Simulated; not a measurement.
# Relaxation around Mn on the Mg site in MgF₂

Mn on the Mg site in MgF₂, a crystal with space group P4₂/mnm: neutral, in a supercell of 72 atoms whose total spin moment was set to 5 μB. The atoms were relaxed with PBEsol.

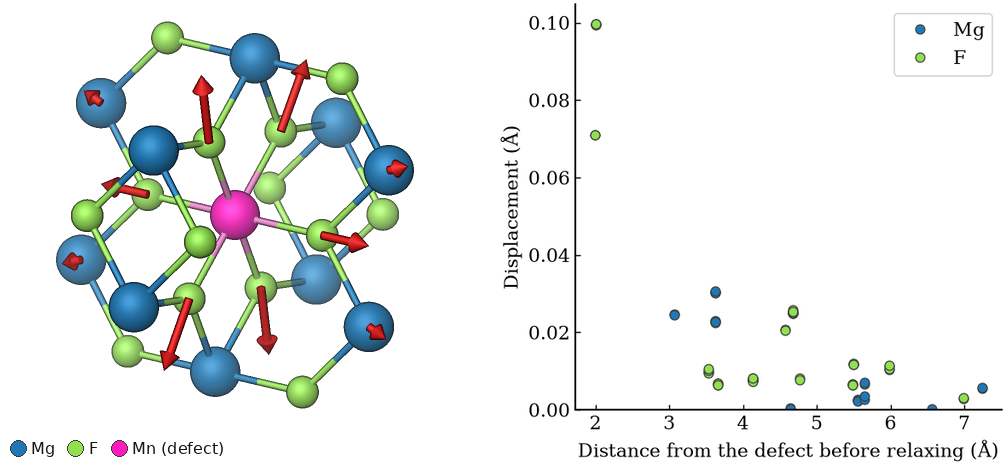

Left: the surroundings of the defect before relaxing, with arrows 15 times as long as the displacements. Right: how far each other atom moves.

The nearest neighbours of the Mn atom are six F. Their distance from it grows from 2.00 to 2.09 Å on average. The largest displacement of another atom is 0.10 Å; beyond 4.6 Å, half the shortest distance between a defect and its periodic image, no atom moves by more than 0.03 Å.

Run time: 2.2 min on 4 threads of Arm Neoverse V2, shared host (relaxation of atoms, PBEsol, spin-polarised, Mg23MnF48, 72 atoms, k-mesh 1×1×1, cutoff 420 eV).
